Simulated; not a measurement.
# Run report: CF4, single-point calculation

System: CF4 (molecule in a box, 5 atoms in the cell).
Method: DFT PBE+D3(BJ), scalar-relativistic, plane waves, PAW, no spin polarisation.

The structure derives from an entry of the Crystallography Open Database. It belongs to a series of runs on one base structure; here: the molecular layer at its places in the relaxed adsorbed structure. Figures and captions count atoms from 1; the log counts them from 0 in places.

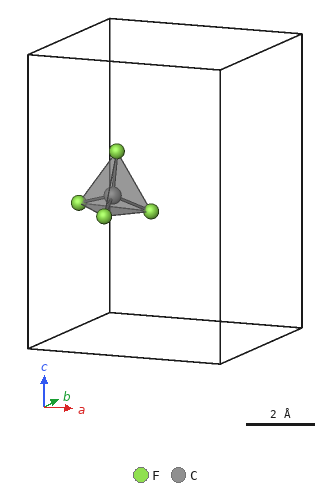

Fig. 1: The input geometry (polyhedral view of the cell of the calculation, with the vacuum cut short, seen slightly off an axis; polyhedra are completed across the faces of the cell).

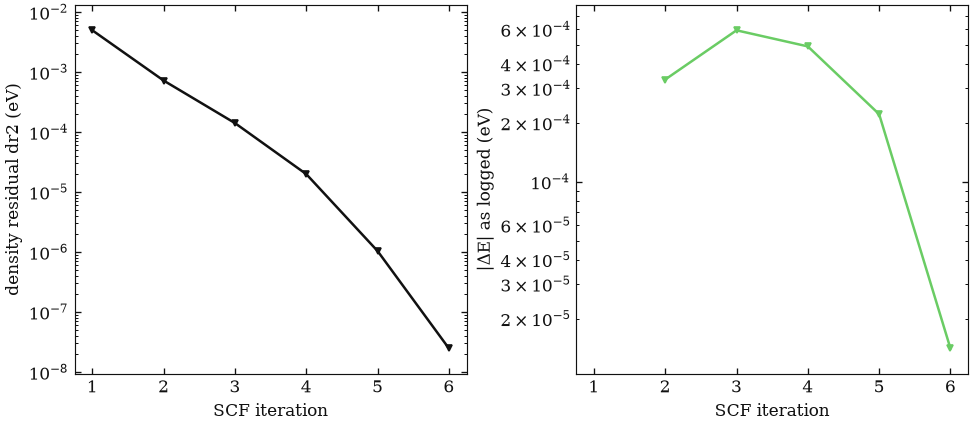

Fig. 2: Convergence of the self-consistent field: density residual dr2 and size of the energy change against the SCF iteration. The residual falls at every step.

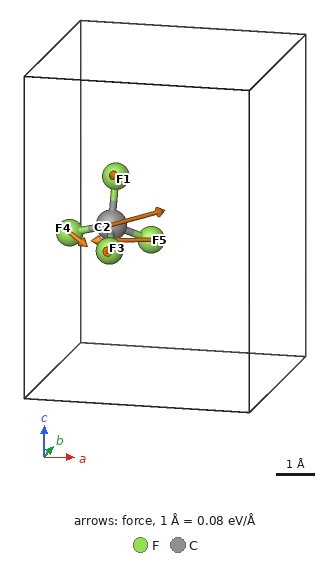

Fig. 3: Forces on the atoms as orange arrows (ball-and-stick view of the cell of the calculation, with the vacuum cut short, seen slightly off an axis; atoms are numbered from 1 in the order of the input). The largest act on F5 (0.14 eV/Å); C2 (0.14 eV/Å); F4 (0.05 eV/Å). The geometry is not a stationary point of this energy.

These pictures come from the run below.

The input
```yaml
crystal:
  lattice:
    - [6.2014901195, 0.0, 0.0]
    - [0.0, 6.2014901195, 0.0]
    - [0.0, 0.0, 24.326515717]
  atoms:
    - { symbol: F, position: [0.3272399969, 0.3173450894, 0.7176139377] }
    - { symbol: C, position: [0.3112442877, 0.303941494, 0.6629322028] }
    - { symbol: F, position: [0.3528004042, 0.1020711181, 0.6469181014] }
    - { symbol: F, position: [0.1117974246, 0.3590765973, 0.6475342597] }
    - { symbol: F, position: [0.4542415862, 0.4385223845, 0.6398973831] }
basis:
  ecutwfc: 420
kpoints:
  mp_grid: { grid: [3, 3, 1] }
hamiltonian:
  xc: pbe
  dispersion: d3bj
scf:
  occupations: { method: gaussian, width: 0.1 }
output:
  forces: true
  eigenvalues: true
  write_density: true
  volumetric_format: npy
efield:
  axis: 3
  dipole_correction: true
  ramp_width: 0.04
```

Launch command:
```bash
dft run input.yaml --threads 4 --pin off --max-ram 12288MiB --backend cpu --events-out ev --progress --plain --runs-dir out
```

Log
```
Engine: dft, x86_64-unknown-linux-gnu
Pseudopotentials: kind: paw
Pseudopotential: F, paw, valence charge 7, recommended cutoff 420 eV (normal), F.paw
Pseudopotential: C, paw, valence charge 4, recommended cutoff 420 eV (normal), C.paw
Functional definition: PBE
  parameter kappa = 0.804
  parameter beta = 0.06672455060314922
  exchange = pbe_x(kappa = kappa, mu = beta*pi^2/3)
  correlation = pbe_c(beta = beta)
Crystal: 5 atoms, lattice volume = 935.561 Å³
Basis set: ecut = 420 eV, 18293 PW (Γ), exchange–correlation on 90×90×360 points (8 copies of the dense FFT grid, shifted against one another)
Bands: 21, of which v1, the nominal top of the filled ones, is band 16 counted from 1 (15 counted from 0)
Symmetry: 1 space group operations
Space group: P1 (ITA 1), of the structure as read, at distance tolerance 9.8e-5 Å
k-points: 5 of 9 (time reversal used)
Non-local potential: F, projectors of the file, l = 0: 2, l = 1: 2, l = 2: 1
Non-local potential: C, projectors of the file, l = 0: 2, l = 1: 2, l = 2: 1
PAW form: soft (Blöchl's): semilocal exchange-correlation on the pseudo side does not see the compensation charge
PAW one-centre angular grid: F, 110 points (default); XC on 64 Gauss nodes
PAW one-centre angular grid: C, 110 points (default); XC on 64 Gauss nodes
Initial density: superposition of atomic densities (neutral atoms: chi_scale 0, normalization atom), corrected by the library's trained network
Initial wavefunctions: pseudopotential atomic-orbital guess
Functional: x = pbe(κ = 0.804, μ = 0.2195149727645171), c = pbe(β = 0.06672455060314922)
SCF iter   1: F=—  HF=-3482.753288 eV  |F-HF|=—  |Δ(HF+E_count)|=         —  Δρ=1.02e-3  dr2=4.96e-3  ethr=1.77e-3  p=-0.001 e·Å  D=-1.31e-4 V/Å  ΔV_dip=0.00 eV  dr2_dipole=3.60e-7  V_vac-E_F(+/−)=5.82/5.81 eV  ⟨swp⟩=7.2  Hψ=607  notcnv=0
efield: sawtooth ramp at fractional position 0.1588 (placed from the atoms, in the widest stretch of the axis that holds none; the zero of the levels goes with the place), width 0.0400; the density the first Hamiltonian is built on has a dipole p = -0.001 e·Å; the dipole correction subtracts the counter field D = -1.31e-4 V/Å, which shifts the + side's vacuum level by +0.00 eV against the − side's; the planar-averaged density in the ramp window peaks in size at 1.2e-6 e/Å³
preconditioner: auto → Resta (q_TF=auto, 1.554 Å⁻¹)  ε∞=1.2  [insulator: Δε(μ)=9.399 eV  Ē_g=13.540 eV  σ=0.100 eV  W_gap=1.00  n_scr=68 (ndim 8)  ℏωp=5.9 eV  f_vac=0.895  D(μ)=0.00/eV (n_scr^D=0)  ε∞_Penn≈1.2  vacuum switching on, ρ_ref=1.3e-2 e/Å³]
SCF iter   2: F=—  HF=-3482.753620 eV  |F-HF|=—  |Δ(HF+E_count)|=   3.32e-4  Δρ=4.87e-4  dr2=7.21e-4  ethr=1.55e-5  p=-0.001 e·Å  D=-2.84e-4 V/Å  ΔV_dip=0.01 eV  dr2_dipole=7.76e-9  V_vac-E_F(+/−)=5.77/5.76 eV  ⟨swp⟩=2.0  Hψ=236  notcnv=0
SCF iter   3: F=—  HF=-3482.754212 eV  |F-HF|=—  |Δ(HF+E_count)|=   5.92e-4  Δρ=1.94e-4  dr2=1.41e-4  ethr=2.25e-6  p=-0.002 e·Å  D=-2.97e-4 V/Å  ΔV_dip=0.01 eV  dr2_dipole=1.31e-9  V_vac-E_F(+/−)=5.77/5.77 eV  ⟨swp⟩=3.0  Hψ=225  notcnv=0  defer=1
SCF iter   4: F=—  HF=-3482.754703 eV  |F-HF|=—  |Δ(HF+E_count)|=   4.90e-4  Δρ=6.25e-5  dr2=1.99e-5  ethr=4.42e-7  p=-0.002 e·Å  D=-2.91e-4 V/Å  ΔV_dip=0.01 eV  dr2_dipole=4.09e-10  V_vac-E_F(+/−)=5.78/5.77 eV  ⟨swp⟩=2.0  Hψ=178  notcnv=0  defer=1
SCF iter   5: F=—  HF=-3482.754923 eV  |F-HF|=—  |Δ(HF+E_count)|=   2.21e-4  Δρ=1.36e-5  dr2=1.04e-6  ethr=6.22e-8  p=-0.002 e·Å  D=-2.94e-4 V/Å  ΔV_dip=0.01 eV  dr2_dipole=2.25e-11  V_vac-E_F(+/−)=5.78/5.78 eV  ⟨swp⟩=2.0  Hψ=173  notcnv=0  defer=5
SCF iter   6: F=-3482.754937 eV  HF=-3482.754937 eV  |F-HF|=1.53e-7  |Δ(HF+E_count)|=   1.41e-5  Δρ=2.32e-6  dr2=2.48e-8  ethr=3.13e-10  p=-0.002 e·Å  D=-2.98e-4 V/Å  ΔV_dip=0.01 eV  dr2_dipole=5.60e-11  V_vac-E_F(+/−)=5.79/5.78 eV  ⟨swp⟩=14.8  Hψ=728  notcnv=0
SCF 1 converged in 6 iterations: F = -3482.754937 eV  dr2 = 2.48e-8
  greatest PAW one-centre occupation: 0.934 electrons in one spin orbital (limit 2), on the F atom at site 0 (counted from 0), in its partial waves of l = 0
SCF converged after 6 iterations
Free energy (F): -3482.754937 eV
Harris-Foulkes:  -3482.754937 eV  (|F-HF|=1.53e-7)
Internal energy: -3482.754937 eV  (E = F + TS)
E sigma→0 (E₀):  -3482.754937 eV
Fermi energy:    -5.268811 eV
Dipole field:    D = -0.000293 V/Å  (p = -0.001515 e·Å, saw-weighted, corrected)
Work function:   Φ+ = 5.7863 eV   Φ− = 5.7792 eV
Levels:          The Fermi level and band energies are counted from a zero that moves with the ramp; work functions are not
--- Per-component energies (eV) ---
  E_band       = -556.574513
  E_kinetic    = 910.520304
  E_local      = -12736.754254  (includes V_loc(G=0)·N_el)
  E_nonlocal   = 318.302027
  E_hartree    = 5842.183511
  E_xc         = -362.745780
  E_vxc        = -462.904803  (∫ρ·V_xc dr)
  E_paw        = -900.611323  (= ΣΔE_a)
  E_vpaw       = -270.113829  (= ΣTr[D̂ρ^β])
  E_aug_tail   = 0.008187  (compensation charges beyond the density's cutoff)
  E_efield     = 0.000000  (sawtooth field / dipole correction)
  E_vefield    = -0.003596  (∫n·V_field dr)
  E_ewald      = 3446.399465
  E_disp       = -0.057076  (pairwise vdW)
  E_smearing   = -0.000000  (= −TS)
  E_closure    = 0.000000  (closes the sum)
  Σ components = -3482.754937   (vs F -3482.754937, Δ=0.00e0)
--- Forces (eV/Å), atoms counted from 1 ---
  atom   1  F     -0.00844849    -0.02343223     0.01091239
  atom   2  C      0.09179412     0.10886183     0.01134836
  atom   3  F     -0.01710598     0.02274395    -0.01085519
  atom   4  F      0.04478788    -0.01698332    -0.02474983
  atom   5  F     -0.11102370    -0.09120111     0.01339742
  max |Σ_I F_I| component: 5.32e-5 eV/Å
--- Band table (eV; the first three rows and the last of 5) ---
  k-point 0: bands = ["-34.1426", "-31.2748", "-31.2570", "-31.2122", "-17.7977", "-15.3753", "-15.3621", "-15.3438", "-11.6634", "-11.6585", "-11.1427", "-11.1349", "-11.1348", "-9.9359", "-9.9201", "-9.9101", "-0.6283", "0.3682", "0.5583", "1.1239", "1.1901"]
  k-point 1: bands = ["-34.1424", "-31.2750", "-31.2571", "-31.2124", "-17.7939", "-15.3712", "-15.3617", "-15.3454", "-11.6618", "-11.6602", "-11.1585", "-11.1396", "-11.1330", "-9.9347", "-9.9231", "-9.9111", "-0.1514", "0.7847", "0.9940", "1.1862", "1.5475"]
  k-point 2: bands = ["-34.1424", "-31.2749", "-31.2572", "-31.2124", "-17.7933", "-15.3725", "-15.3612", "-15.3449", "-11.6645", "-11.6568", "-11.1588", "-11.1399", "-11.1327", "-9.9353", "-9.9241", "-9.9124", "-0.1515", "0.7848", "0.9940", "1.1875", "1.5474"]
  k-point 4: bands = ["-34.1422", "-31.2750", "-31.2572", "-31.2126", "-17.7895", "-15.3684", "-15.3610", "-15.3462", "-11.6651", "-11.6565", "-11.1588", "-11.1539", "-11.1369", "-9.9339", "-9.9265", "-9.9140", "0.3147", "1.1979", "1.4274", "1.5326", "1.6659"]
```

Key numbers

```tsv
quantity	value
outcome	converged
electrons treated	32
free energy	−3482.7549 eV
Fermi energy	−5.269 eV
gap on the k-point mesh	9.28 eV
largest force (length of the vector)	0.144 eV/Å
hardware	4 threads of AMD EPYC (Zen 4), 16 GiB of memory available, shared host
wall time	2.4 s (CPU time 8.8 s)
peak memory	1.1 GiB
```
